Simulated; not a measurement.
# BH₅O₂SSi: inputs that go wrong

3 inputs were typed for BH₅O₂SSi. Each is run as it stands; the log then has to tell whether the result can be used.

Method: the settings change from run to run; program: unnamed code, Gaussian basis.

## (1) The molecule

The geometry comes from an earlier relaxation with PBE0-D4 in a triple-zeta def2 set; it is a stationary point, not always the lowest conformer.

SMILES `BO[SiH](O)S`, 10 atoms, charge 0, spin multiplicity 1.

Atoms are counted from 1 here; the program's logs count them from 0.

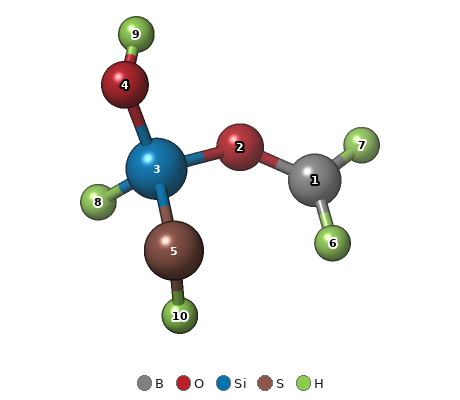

The geometry (boron grey, oxygen red, silicon blue, sulfur brown, hydrogen green); atoms are numbered from 1 in the order of the file.

## (2) Attempt 1

Input file in.yaml:

```yaml
crystal:
  periodic: [false, false, false]
  atoms:
    - {symbol: B, position_ang: [-0.868524, 1.161585, 1.278111]}
    - {symbol: O, position_ang: [-0.922244, -0.158559, 0.543584]}
    - {symbol: Si, position_ang: [0.093470, -0.590861, -0.527614]}
    - {symbol: O, position_ang: [0.680193, -2.342971, 0.264200]}
    - {symbol: S, position_ang: [1.665816, 0.105903, -1.193904]}
    - {symbol: H, position_ang: [-0.126536, 2.155063, 0.885082]}
    - {symbol: H, position_ang: [-1.779200, 1.259168, 1.952382]}
    - {symbol: H, position_ang: [-0.753363, -0.894048, -1.988134]}
    - {symbol: H, position_ang: [0.059947, -2.657609, 0.691761]}
    - {symbol: H, position_ang: [1.582766, 1.401688, -1.467800]}
basis:
  gaussian: {orbitals: def2-SVP, final_grid: {core_spheres: 1, valence_spheres: 1, degree: 5}}
hamiltonian: {xc: {name: r2SCAN}}
accuracy: high
output: {forces: true}
```

Run with:

```
$ dft run in.yaml --threads 4 --pin off --events-out ev --progress --plain --max-ram 10444MiB
```

Output, cut to the lines that bear on the results:

```text
Functional definition: r2SCAN
  name "r2SCAN"
  cite "Furness, Kaplan, Ning, Perdew & Sun, J. Phys. Chem. Lett. 11, 8208 (2020) doi:10.1021/acs.jpclett.0c02405"
  cite "Furness, Kaplan, Ning, Perdew & Sun, J. Phys. Chem. Lett. 11, 9248 (2020) doi:10.1021/acs.jpclett.0c03077"
  parent r2scan
[...]
2254 factors; integrals over basis functions are off by at most 2.1e-8 eV
[...]
mean field -23515.35782275 eV, -864.1734607042 hartree, gradient 7.9e-8 eV, S^2 0.000000; 0 other end points of the search recorded, 0 dependent functions left out
[...]
reference -23515.35782571 eV, -864.1734608127 hartree; 28, 28 occupied and 75, 75 virtual orbitals, 2254 factors
Total energy: -23515.35782571 eV, -864.1734608127 hartree
Atom 0 at    -0.868524     1.161585     1.278111 Å, force     0.087158    -6.276322    -5.169250 eV/Å
Atom 1 at    -0.922244    -0.158559     0.543584 Å, force     2.494071     8.215573    -0.720463 eV/Å
Atom 2 at     0.093470    -0.590861    -0.527614 Å, force    -1.539743    -0.352563     4.123091 eV/Å
Atom 3 at     0.680193    -2.342971     0.264200 Å, force    -9.420875    -2.402342     4.726668 eV/Å
Atom 4 at     1.665816     0.105903    -1.193904 Å, force     5.207998   -11.056831     1.463664 eV/Å
Atom 5 at    -0.126536     2.155063     0.885082 Å, force    -1.105108    -1.991947     1.119801 eV/Å
Atom 6 at    -1.779200     1.259168     1.952382 Å, force     0.343805    -0.827239     0.461948 eV/Å
Atom 7 at    -0.753363    -0.894048    -1.988134 Å, force     0.309635     0.694190     2.258146 eV/Å
Atom 8 at     0.059947    -2.657609     0.691761 Å, force     8.024278     5.006794    -6.049746 eV/Å
Atom 9 at     1.582766     1.401688    -1.467800 Å, force    -4.401219     8.990686    -2.213860 eV/Å
Dipole moment:    -0.005834     0.360810     0.163719 e Å
```

It took 1.8 s on 4 threads of Intel Xeon at 2.60GHz, shared host; peak memory 0.26 GiB.

What is wrong: It ended without an error, which proves nothing about the input. The integration grid is far too coarse. Its coordinates are also moved off the relaxed structure (shortest distance 0.82 Å, against 0.96 Å), and have to be restored too. Its energy carries the error of the grid. Fix: drop final_grid and take the default grid.

## (3) Attempt 2

Input file in.yaml:

```yaml
crystal:
  periodic: [false, false, false]
  atoms:
    - {symbol: B, position_ang: [-2.022168, 2.685191, 2.416486]}
    - {symbol: O, position_ang: [-1.750883, 0.022225, 1.141114]}
    - {symbol: Si, position_ang: [0.445122, -1.559443, -1.278213]}
    - {symbol: O, position_ang: [1.311606, -4.800368, -0.019172]}
    - {symbol: S, position_ang: [4.539555, 0.575860, -1.871598]}
    - {symbol: H, position_ang: [-0.365085, 4.643537, 1.781971]}
    - {symbol: H, position_ang: [-3.965707, 3.015736, 4.168083]}
    - {symbol: H, position_ang: [-1.245006, -1.660384, -4.053384]}
    - {symbol: H, position_ang: [-0.101020, -5.783109, 1.200014]}
    - {symbol: H, position_ang: [3.336845, 2.748552, -3.478482]}
basis:
  gaussian: {orbitals: def2-mTZVP, fitting: {mean_field: def2-universal-jkfit}, nuclear_model: gaussian, point_charges: [{charge: 2.00, position_ang: [6.210, 0.963, 0.795]}]}
total_charge: -1
magnetization: {spin_polarized: true, initial_magnetization: 1}
hamiltonian: {xc: {name: SVWN5}, pseudopotentials: {relativity: none}}
```

Same command.

Output, cut to the lines that bear on the results:

```text
Functional definition: SVWN5
  name "SVWN5"
  cite "Dirac, Proc. Camb. Phil. Soc. 26, 376 (1930) doi:10.1017/S0305004100016108"
  cite "Slater, Phys. Rev. 81, 385 (1951) doi:10.1103/PhysRev.81.385"
  cite "Vosko, Wilk & Nusair, Can. J. Phys. 58, 1200 (1980) doi:10.1139/p80-159"
[...]
575 factors; integrals over basis functions are off by at most 1.3e0 eV
[...]
mean field -23438.29560172 eV, -861.3414763159 hartree, gradient 2.8e-6 eV, S^2 4.457634; 12 other end points of the search recorded, 0 dependent functions left out
reference -23438.29567493 eV, -861.3414790063 hartree; 29, 28 occupied and 97, 98 virtual orbitals, 575 factors
Total energy: -23438.29567493 eV, -861.3414790063 hartree
```

It took 11 s on 4 threads of Intel Xeon at 2.60GHz, shared host.

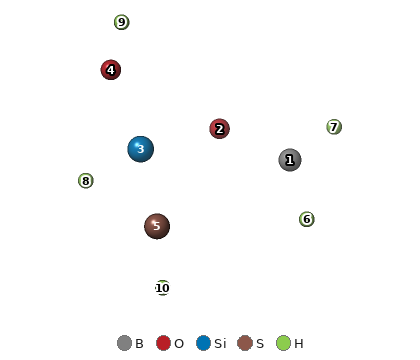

The geometry of this input.

Diagnosis: The run converged, but a converged run isn't a right one. The geometry is stretched to more than twice its size. The shortest distance is 2.11 Å (O4–H9), against 0.96 Å in the relaxed molecule. It also asks for charge -1 and multiplicity 2, another species or state than the molecule above. Its energy is no property of the relaxed molecule. Fix: use the relaxed coordinates, and remove the point charge, and set charge and spin to those of the species named.

## (4) Attempt 3

Input file in.yaml:

```yaml
crystal:
  periodic: [false, false, false]
  atoms:
    - {symbol: B, position_ang: [-0.929120, 1.262015, 1.084689]}
    - {symbol: O, position_ang: [-0.778310, -0.003878, 0.468866]}
    - {symbol: Si, position_ang: [0.167588, -0.722017, -0.602640]}
    - {symbol: D, position_ang: [0.579381, -2.179982, -0.008179]}
    - {symbol: S, position_ang: [2.055701, 0.277139, -0.802674]}
    - {symbol: H, position_ang: [-0.197497, 2.084801, 0.759256]}
    - {symbol: H, position_ang: [-1.789858, 1.397985, 1.924123]}
    - {symbol: H, position_ang: [-0.595437, -0.788338, -1.828086]}
    - {symbol: H, position_ang: [-0.038341, -2.620777, 0.532336]}
    - {symbol: H, position_ang: [1.484676, 1.253306, -1.561371]}
basis:
  gaussian: {orbitals: "6-31++G**"}
hamiltonian: {xc: {name: RPBE}, dispersion: d3bj}
output: {forces: true}
```

The command is unchanged.

Output:

```text
Error: YAML parse error: error: line 7 column 16: `D` is not an element symbol (H … Og, case-exact)
 --> <input>:7:16
  |
5 |     - {symbol: O, position_ang: [-0.778310, -0.003878, 0.468866]}
6 |     - {symbol: Si, position_ang: [0.167588, -0.722017, -0.602640]}
7 |     - {symbol: D, position_ang: [0.579381, -2.179982, -0.008179]}
  |                ^ `D` is not an element symbol (H … Og, case-exact)
8 |     - {symbol: S, position_ang: [2.055701, 0.277139, -0.802674]}
9 |     - {symbol: H, position_ang: [-0.197497, 2.084801, 0.759256]}
  |
```

Run time: 0.05 s. Hardware: 4 threads of Intel Xeon at 2.60GHz, shared host.

**Diagnosis.** The program refused the input. An element symbol is wrong. Its coordinates are also moved off the relaxed structure (shortest distance 0.93 Å, against 0.96 Å), and have to be restored too. To mend it, correct the symbol.

## (5) How the tries ended

```csv
attempt,level,ended,cause,time
1,r2SCAN/def2-SVP,converged,the integration grid is far too coarse,1.8 s
2,SVWN5/def2-mTZVP,converged,the geometry is stretched to more than twice its size,11 s
3,RPBE/6-31++G**,refused,an element symbol is wrong,0.05 s
```

In words: 2 converged, 1 refused. A refusal costs next to no computing time. The dangerous case is the input that converges on a wrong geometry, charge, spin, basis or grid: often only a look at the input shows it.
